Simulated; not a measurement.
# Thermal expansion of SrO

SrO in the cubic space group Fm3̄m, a = 5.064 Å. Computed with LDA phonons from the program in the quasi-harmonic approximation.

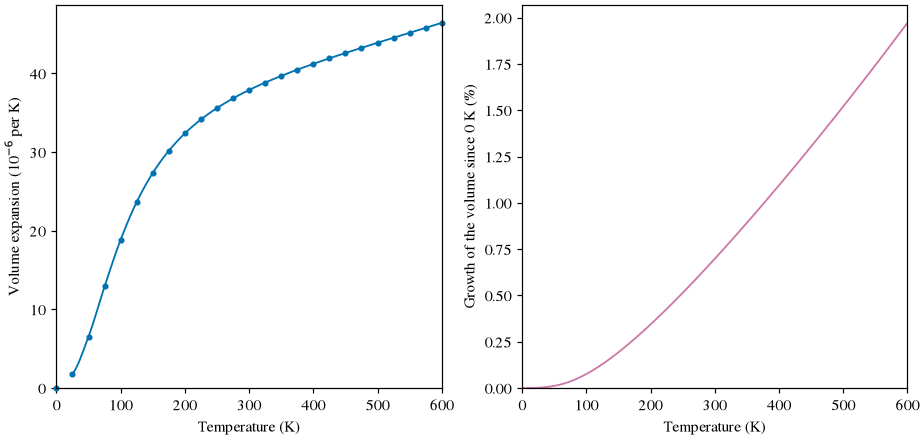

At 300 K the volume grows by 37.9 × 10⁻⁶ per kelvin, which is 12.6 × 10⁻⁶ for a length. From 0 to 600 K the volume grows by 1.97 % in all. These are quasi-harmonic values: phonons at several volumes, no other anharmonic effects.

Cost of the run (DFPT phonons, LDA, SrO, 2 atoms, k-mesh 8×8×8, cutoff 420 eV, q-mesh 4×4×4): 41 s of wall time on 4 threads of Arm Neoverse V1, shared host.
